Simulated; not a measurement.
# Te_O in MgO: formation energy and charge states

Te on an O site (Te_O) in MgO (Fm3̄m), in a supercell of 54 atoms, by r²SCAN. Formation energies are given with chemical potentials of the pure elements. For O that is the O-rich limit. Other conditions shift all charge states alike, by an amount that depends on the compounds of Te too. The solid line is the lowest formation energy, dotted lines continue each charge state, and the slope is the charge.

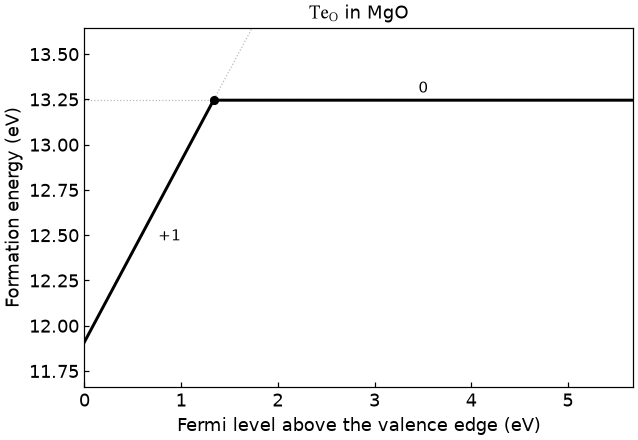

## Exercises

1. Which charge state is the lowest with the Fermi level 2.3 eV above the valence edge, and what does the defect cost there?
2. Where is the level ε(+1/0)?
3. Does it act as a donor or an acceptor when the Fermi level is in the middle of the gap?

## Answers

1. 0, at 13.25 eV.
2. 1.34 eV above the valence edge, which is 4.34 eV below the conduction edge.
3. Neither: it is neutral there.

Charge states from +1 to −1 were run. In charge state −1 carriers would sit in a band of the host, so it is left out. Charged states carry corrections for the periodic images and the potential's zero, of up to 0.91 eV. The gap is 5.68 eV in r²SCAN, as a rule still less than the measured one. The chemical potential of Te is that of the pure element; where a compound with the host's elements holds it more firmly, the true limit is lower, which raises all these energies alike and leaves the levels alone.

Values given without a source come from calculations.

Measured cost of this study's runs, whether or not they are used above, all on 4 threads of Arm Neoverse V1, shared host:

| run | level | formula | atoms | charge | k-mesh | cutoff | runs | wall time |
| --- | --- | --- | --- | --- | --- | --- | --- | --- |
| relaxation of atoms | r2SCAN, spin-polarised | Mg27TeO26 | 54 | -1 | 1×1×1 | 500 eV | 1 | 2.8 min |
| relaxation of atoms | r2SCAN | Mg27TeO26 | 54 | 0 | 1×1×1 | 500 eV | 1 | 81 s |
| relaxation of atoms | r2SCAN, spin-polarised | Mg27TeO26 | 54 | +1 | 1×1×1 | 500 eV | 1 | 4.8 min |
| SCF and bands | r2SCAN | MgO | 2 | 0 | 3×3×3 | 500 eV | 1 | 0.92 s |
| SCF and fields at the nuclei, from a saved state | r2SCAN, spin-polarised | Mg27TeO26 | 54 | -1 | 2×2×2 | 500 eV | 1 | 2.9 min |
| SCF, from a saved state | r2SCAN | Mg27TeO26 | 54 | 0 | 2×2×2 | 500 eV | 3 | 69 to 74 s each |
| SCF and fields at the nuclei, from a saved state | r2SCAN, spin-polarised | Mg27TeO26 | 54 | +1 | 2×2×2 | 500 eV | 1 | 3.3 min |
| SCF and bands | r2SCAN | MgO | 2 | 0 | 6×6×6 | 500 eV | 1 | 1.1 s |
| place-levels (post-processing) | r2SCAN | Mg27TeO26 | 54 | 0 | – | – | 1 | 0.35 s |

Each time is that of one step. Some steps read the files of earlier runs, which need not all be listed here.
